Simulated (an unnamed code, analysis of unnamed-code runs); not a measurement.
# A defect in a sheet: V_Cl in monolayer HfNCl, part 3 of 3

Question: what does V_Cl cost in monolayer HfNCl, which spin state does it take, and where do its states lie against the vacuum level? Model: a cell of 54 host atoms with 1 Cl taken out, with vacuum above and below.

unnamed code; plane-wave PAW DFT, PBEsol; supercells relaxed in a periodic cell with vacuum, the primitive cell and the final single points with the Coulomb interaction cut along the normal.

So far. Step 4 (Band edges against the vacuum level): The band edges were searched for over the zone, on the density of this mesh. The valence top lies 6.67 eV and the conduction bottom 4.33 eV below the vacuum level: a gap of 2.34 eV. Step 5 (Relaxing the neutral defect): With the common shift of the atoms taken out, the largest displacement is 0.12 Å, and the sheet with its defect is 0.03 Å thicker than the perfect one.

## 6. Energies and states on the vacuum scale

Level of this step: plane-wave PAW DFT, PBEsol, Coulomb cut-off along the normal; single point of a defect in a monolayer on the structure relaxed with PBEsol (unnamed code).

Single points with the cut-off give energies without the images along the normal, and levels against the vacuum; the images in the plane remain.

The cell differs from the one that the last finished run ended in (c 20.000 → 39.000 Å).

The input, q0_M1.point.pbesol/input.yaml:

```yaml
crystal:
  lattice:
    - [10.67511896, -8.6e-07, 0.0]
    - [-5.33755873, 9.24492464, 0.0]
    - [0.0, 0.0, 39.0]
  atoms:
    - { symbol: Hf, position: [0.11248911, 0.22321502, 0.53229586] }
    - { symbol: Hf, position: [0.22356053, 0.11282781, 0.46735445] }
    - { symbol: "N", position: [0.10932084, 0.22260005, 0.47732561] }
    - { symbol: "N", position: [0.22195165, 0.11052934, 0.52259681] }
    - { symbol: Cl, position: [0.33379503, 4.968e-05, 0.42126569] }
    - { symbol: Cl, position: [0.3337222, 9.421e-05, 0.57965378] }
    - { symbol: Hf, position: [0.11060559, 0.55564284, 0.5322806] }
    - { symbol: Hf, position: [0.22513434, 0.44496009, 0.46633877] }
    - { symbol: "N", position: [0.11124568, 0.55312273, 0.47729658] }
    - { symbol: "N", position: [0.22472299, 0.44685122, 0.5211524] }
    - { symbol: Cl, position: [0.33773315, 0.33502463, 0.42068689] }
    - { symbol: Cl, position: [0.33317453, 0.33508714, 0.57911812] }
    - { symbol: Hf, position: [0.11253643, 0.8889735, 0.53389518] }
    - { symbol: Hf, position: [0.22102017, 0.77713817, 0.46735822] }
    - { symbol: "N", position: [0.11782101, 0.89359444, 0.47887222] }
    - { symbol: "N", position: [0.22329439, 0.77778237, 0.52260114] }
    - { symbol: Cl, position: [0.33767848, 0.66940146, 0.420974] }
    - { symbol: Cl, position: [0.33308287, 0.66468539, 0.57897938] }
    - { symbol: Hf, position: [0.44389242, 0.22129462, 0.53389599] }
    - { symbol: Hf, position: [0.5567051, 0.11027215, 0.46735754] }
    - { symbol: "N", position: [0.44322925, 0.21600695, 0.47887528] }
    - { symbol: "N", position: [0.55607049, 0.11188827, 0.52260445] }
    - { symbol: Cl, position: [0.66458755, -0.00414913, 0.42067736] }
    - { symbol: Cl, position: [0.66939377, 0.00056531, 0.57911407] }
    - { symbol: Hf, position: [0.44453314, 0.55482504, 0.53290955] }
    - { symbol: Hf, position: [0.55055596, 0.43584308, 0.46885361] }
    - { symbol: "N", position: [0.45450051, 0.5618665, 0.47611554] }
    - { symbol: "N", position: [0.55659389, 0.44400027, 0.52262774] }
    - { symbol: Cl, position: [0.66447897, 0.3348404, 0.42096753] }
    - { symbol: Cl, position: [0.66926779, 0.33477516, 0.57898166] }
    - { symbol: Hf, position: [0.44488522, 0.889931, 0.53389544] }
    - { symbol: Hf, position: [0.55274831, 0.78328291, 0.46883232] }
    - { symbol: "N", position: [0.44024433, 0.89060887, 0.47888424] }
    - { symbol: "N", position: [0.55486392, 0.77722386, 0.52260836] }
    - { symbol: Cl, position: [0.66703193, 0.66675509, 0.5787001] }
    - { symbol: Hf, position: [0.77820431, 0.22135033, 0.5322717] }
    - { symbol: Hf, position: [0.88731964, 0.10870475, 0.46633219] }
    - { symbol: "N", position: [0.78072632, 0.22452989, 0.47728255] }
    - { symbol: "N", position: [0.88955162, 0.10911111, 0.52114115] }
    - { symbol: Cl, position: [0.99924446, -0.00361254, 0.42097747] }
    - { symbol: Cl, position: [0.99913131, 0.00089221, 0.57898039] }
    - { symbol: Hf, position: [0.77902486, 0.55608397, 0.53292586] }
    - { symbol: Hf, position: [0.88885935, 0.44656898, 0.46633213] }
    - { symbol: "N", position: [0.77195182, 0.55901777, 0.47614277] }
    - { symbol: "N", position: [0.88700726, 0.44426357, 0.52113332] }
    - { symbol: Cl, position: [1.00054556, 0.33338632, 0.42069321] }
    - { symbol: Cl, position: [1.00037877, 0.33340514, 0.57762572] }
    - { symbol: Hf, position: [0.77771803, 0.88930809, 0.53290941] }
    - { symbol: Hf, position: [0.8979712, 0.78108021, 0.46886198] }
    - { symbol: "N", position: [0.77482349, 0.87933286, 0.47611504] }
    - { symbol: "N", position: [0.88982256, 0.77897145, 0.5226344] }
    - { symbol: Cl, position: [0.99858557, 0.66914281, 0.42067805] }
    - { symbol: Cl, position: [0.99871332, 0.66438748, 0.57912116] }
  periodic: [true, true, false]
basis:
  ecutwfc: 420
  xc_grid: 2
hamiltonian:
  xc: pbesol
kpoints:
  mp_grid: { grid: [1, 1, 1] }
magnetization:
  spin_polarized: true
  initial_magnetization: 1
  spin_locking: { lock_magnetization: hard }
scf:
  occupations: { method: fixed }
  max_iter: 100
output:
  forces: true
  eigenvalues: true
  eigenstates: { localisation: true }
  populations: true
  band_densities: [{ bands: [v1, v1] }, { bands: [c1, c1] }]
  write_density: true
  write_potential: true
  volumetric_format: npy
checkpoint:
  write: "../q0_M1.point.pbesol.run"
  compress: false
  write_wavefunctions: false
  write_every: 100000
```

Started as:

```
dft run input.yaml --threads 4 --pin off --max-ram 10362MiB --backend cpu --events-out ev --progress --plain --runs-dir out
```

Numbers of over 12 decimals in the logs are rounded to 6 here.

The program printed:

```text
[...]
Crystal: 53 atoms, lattice volume = 3848.936 Å³
Basis set: ecut = 420 eV, 75257 PW (Γ), exchange–correlation on 144×144×540 points (8 copies of the dense FFT grid, shifted against one another)
Bands: 407, of which v1, the nominal top of the filled ones, is band 339 counted from 1 (338 counted from 0)
Symmetry: 1 space group operations
[...]
k-points: 1
[...]
Starting moments: Σ|m| = 1 μB on 53 of 53 sites
[...]
SCF iter   1: F=—  HF=-305772.417919 eV  |F-HF|=—  |Δ(HF+E_count)|=         —  Δρ=3.28e-2 (↑3.25e-2 ↓3.28e-2)  dr2=2.35e2  dr2_m=1.39e-2  M=1.000 μB ∫|m|=1.016 μB  β_m=0.30  ethr=3.10e-3  ⟨swp⟩=7.0  Hψ=3728  notcnv=0  defer=124
[...]
SCF iter  17: F=-305711.009428 eV  HF=-305711.009428 eV  |F-HF|=6.69e-9  |Δ(HF+E_count)|=   1.57e-9  Δρ=1.22e-7 (↑1.22e-7 ↓9.74e-8)  dr2=5.90e-9  dr2_m=1.88e-10  M=1.000 μB ∫|m|=1.072 μB  ethr=1.00e-12  ⟨swp⟩=9.5  Hψ=5774  notcnv=0
SCF 1 converged in 17 iterations: F = -305711.009428 eV  dr2 = 5.90e-9
[...]
WARN: The output density's exchange-correlation potential varies sharply where the density is thin. Do not read a vacuum level from v_tot or v_xc, or from such a field of the output density. [...]
SCF converged after 17 iterations
[...]
Magnetization: 1.0000 μB (339.0000 up, 338.0000 down)
Absolute magnetization: 1.0844 μB (∫|ρ↑−ρ↓|, with the PAW one-centre terms)
[...]
Per-site moments (μB) at R_I (Å): [(0.012063, 0.861448), (0.015245, 0.856510), (0.00234009, 0.864978), [... 50 left out ...]
Free energy (F): -305711.009428 eV
[...]
Internal energy: -305711.009428 eV  (E = F + TS)
E sigma→0 (E₀):  -305711.009428 eV
Fermi energy:    -4.625197 (↑ -4.625197, ↓ -6.658790) eV
[...]
--- Forces (eV/Å), atoms counted from 1 ---
  atom   1  Hf     0.01124544    -0.01066778     0.00982341
  atom   2  Hf     0.00757522    -0.01056595     0.02543759
  [... 8 atoms left out ...]
  atom  11  Cl     0.01394134    -0.00016340    -0.00043174
  [... 5 atoms left out ...]
  atom  17  Cl     0.00279303     0.00370529    -0.00318805
  [... 5 atoms left out ...]
  atom  23  Cl    -0.00527929    -0.00466843    -0.00058972
  [... 2 atoms left out ...]
  atom  26  Hf     0.00948597    -0.00035014     0.00772435
  atom  27  N     -0.00412365    -0.00181506    -0.00765556
  [... 4 atoms left out ...]
  atom  32  Hf    -0.00920554    -0.00871127     0.01248775
  [... 11 atoms left out ...]
  atom  44  N      0.00428330    -0.00348363    -0.01098398
  [... 4 atoms left out ...]
  atom  49  Hf    -0.00271559     0.01000022     0.00468701
  atom  50  N      0.00274779     0.00503746    -0.00716313
  [... 1 atom left out ...]
  atom  52  Cl    -0.00085374     0.01103103     0.00085644
  [... 1 atom left out ...]
  max |Σ_I F_I| component: 1.12e-4 eV/Å
--- Band table (eV) ---
[...]
° read free of the cell's end (the report's vacuum.weakly_bound_levels)
  °? not known for the slab's own: over its row's bound_up_to_ev there, or no deeper under its free states than its continued_xc_part_ev in size
--- Löwdin populations: 53 sites ---
  site symbol       q [e]    m [muB]
     0     Hf     25.0149     0.0380
     1     Hf     25.0235     0.0541
  [... 8 atoms left out ...]
    10     Cl      7.2518     0.0089
  [... 5 atoms left out ...]
    16     Cl      7.2567     0.0022
  [... 5 atoms left out ...]
    22     Cl      7.2519     0.0089
  [... 2 atoms left out ...]
    25     Hf     25.0266     0.0611
    26      N      5.6843    -0.0038
  [... 4 atoms left out ...]
    31     Hf     25.0265     0.0611
  [... 11 atoms left out ...]
    43      N      5.6842    -0.0038
  [... 4 atoms left out ...]
    48     Hf     25.0266     0.0611
    49      N      5.6843    -0.0038
  [... 1 atom left out ...]
    51     Cl      7.2521     0.0089
  [... 1 atom left out ...]
  spilling = 0.002286 (of n_electrons = 677.000000)
--- Band densities, each state counted as filled ---
  window                                       electrons  max residual (eV)  cut levels
  bands: [v1, v1]                    1.000000 + 1.000000             2.9e-4           0
  bands: [c1, c1]                    1.000000 + 1.000000             4.0e-4           0
```

Run time: 6.7 min. Hardware: 4 threads of Arm Neoverse N1, shared host; peak memory 7.5 GiB; 26 min of CPU time.

With the cut-off the largest force on the relaxed structure is 0.029 eV/Å, so the structure stays at rest.

From eigenstates.tsv, first k-point; energies on the run's zero. The participation number counts the atoms that a state is spread over, of 53; bands count from 0.

```
spin  band  energy (eV)  occupation  participation  largest share on  share
down   332       -7.190        1.00           29.0               N28   0.07
down   333       -7.151        1.00           22.0               N22   0.10
down   334       -7.150        1.00           21.9                N4   0.13
down   335       -6.864        1.00           25.4                N4   0.06
down   336       -6.794        1.00           24.9               N15   0.06
down   337       -6.659        1.00           30.1                N4   0.05
down   338       -4.508        0.00           39.7              Hf26   0.04
down   339       -4.202        0.00           40.2              Hf26   0.04
down   340       -3.590        0.00           19.4              Hf26   0.10
down   341       -3.127        0.00           31.2              Hf32   0.05
down   342       -3.127        0.00           31.2               Hf2   0.05
  up   333       -7.159        1.00           22.3               N22   0.10
  up   334       -7.159        1.00           22.2                N4   0.13
  up   335       -6.878        1.00           25.6                N4   0.06
  up   336       -6.815        1.00           25.2               N15   0.06
  up   337       -6.666        1.00           30.2                N4   0.05
  up   338       -4.625        1.00           39.6              Hf26   0.04
  up   339       -4.225        0.00           40.2              Hf26   0.04
  up   340       -3.607        0.00           19.5              Hf26   0.10
  up   341       -3.156        0.00           31.1              Hf14   0.05
  up   342       -3.156        0.00           31.1               Hf2   0.05
  up   343       -3.113        0.00           33.2              Hf13   0.05
```

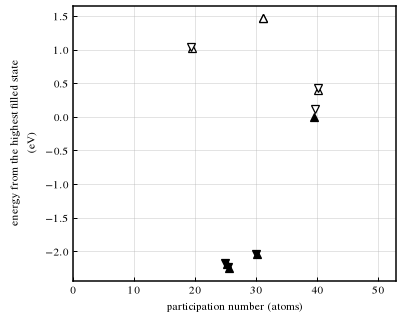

States next to the filling edge at the first k-point: energy against spread. Filled marks are occupied, open marks empty; triangles up and down are the spins.

Under PBEsol at the zone centre alone, the highest filled state is spin up, spread over 40 of 53 atoms, and the lowest empty one, 0.12 eV above it, is spin down, spread over 40 of 53 atoms.

Löwdin populations of the atoms near the centre, and their excess over far atoms of the same element, which can also hold differences between inequivalent host sites (the log counts sites from 0):

```
atom  distance from the centre (Å)  electrons  excess
Hf32                          2.84     25.027   0.011
Hf26                          2.84     25.027   0.011
Hf49                          2.84     25.027   0.011
 N27                          2.91      5.684   0.019
 N50                          2.92      5.684   0.019
 N44                          2.92      5.684   0.018
Cl23                          3.53      7.252   0.011
Cl11                          3.53      7.252   0.011
```

The atoms' spheres hold 0.41 of the 1 μB, none over 0.02 μB.

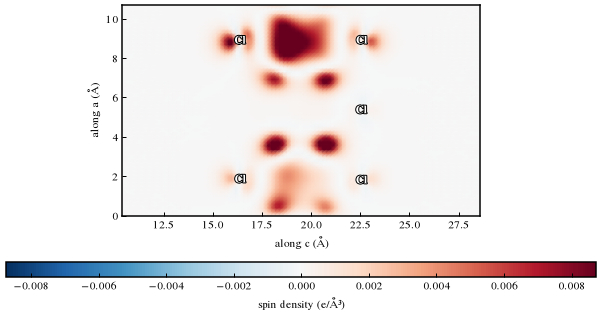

Spin density in the ca plane at fractional y = 0.667, through the centre, with atoms of Cl within 0.45 Å of it. The far vacuum is left out of the map.

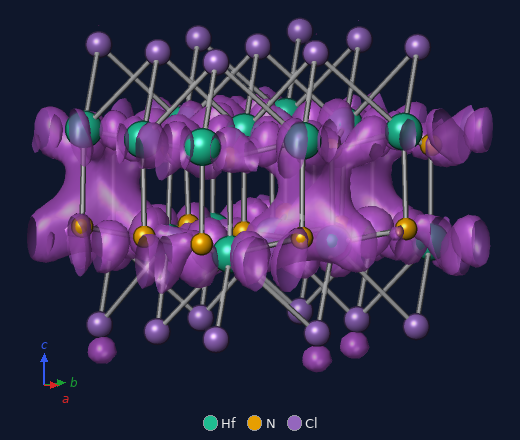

Surface of spin density = 0.0056 e/Å³, which holds about 50 % of the integral of its size.

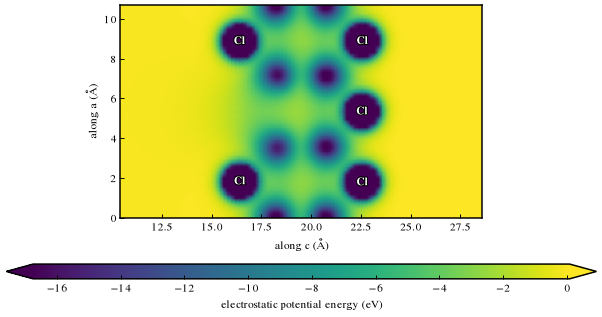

Electrostatic potential energy in the ca plane at fractional y = 0.667, through the centre, with atoms of Cl within 0.45 Å of it. With pseudopotentials it is smooth inside the atoms' cores, unlike the true potential. The far vacuum is left out of the map.

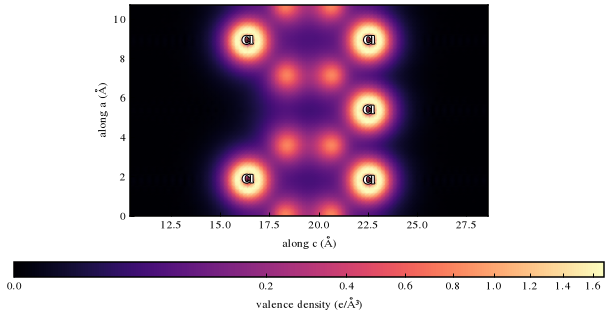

Valence density in the ca plane at fractional y = 0.667, through the centre, with atoms of Cl within 0.45 Å of it. It is the smooth field of the valence electrons, not physical close to the nuclei. The colour scale is stretched toward low values. The far vacuum is left out of the map.

Formation energy from total energies, with Cl (Cl2 molecule) as references:

```
total moment (μB)  formation energy (eV)
                1                   3.42
```

## 7. Outcome

* valence top of the perfect sheet below vacuum: 6.67 eV
* gap of the perfect sheet (PBEsol): 2.34 eV
* largest displacement, common shift taken out: 0.12 Å
* atoms nearest to the centre: Hf 2.84, Hf 2.84, Hf 2.84, N 2.91, N 2.92, N 2.92 Å
* formation energy, elements as references (PBEsol): 3.42 eV
* moment of the lowest state among those obtained: 1 μB
* levels over 0.1 eV inside the gap, on about a quarter of the atoms or fewer: 0
* further levels over 0.1 eV inside the gap, spread wider: 2

**Reading.** Under PBEsol the neutral defect costs 3.42 eV against the perfect sheet and the elements' reference phases, with the moment held at 1 μB, the only one obtained. At the first k-point no level inside the gap and clear of its edges is confined to about a quarter of the atoms or fewer. 2 more levels lie inside the gap, spread over more atoms. At the first k-point spread-out states at the conduction bottom hold 1.0 electrons: the defect gives electrons to the sheet's band, as a shallow donor does. The held moment may then belong to band states. The energy depends on the cell's size and k-points through band filling. What this leaves open: the images lie 10.7 Å apart in the plane; semilocal functionals make the gap too small and spread bound carriers; Kohn–Sham levels are not transition levels, and excitons, strong in sheets, are left out; spin–orbit coupling, which matters for the heavy atoms here, is left out; the binding of the gas molecule that sets a chemical potential is uncorrected; a free-standing sheet, no substrate.

[Logs are printed without paths, hosts, clocks, repeated set-up lines and the standing remarks that a program may print on its own settings, such as how far it seeks lower states.]

[Hosts, paths, dates, database ids (printed as entryN), source tags and the programs' standing remarks are cut or masked in the printed files.]

[Maps of the electrostatic potential energy from the unnamed code leave out the sawtooth potential of an applied field or a dipole correction, so their vacuum need not be flat.]
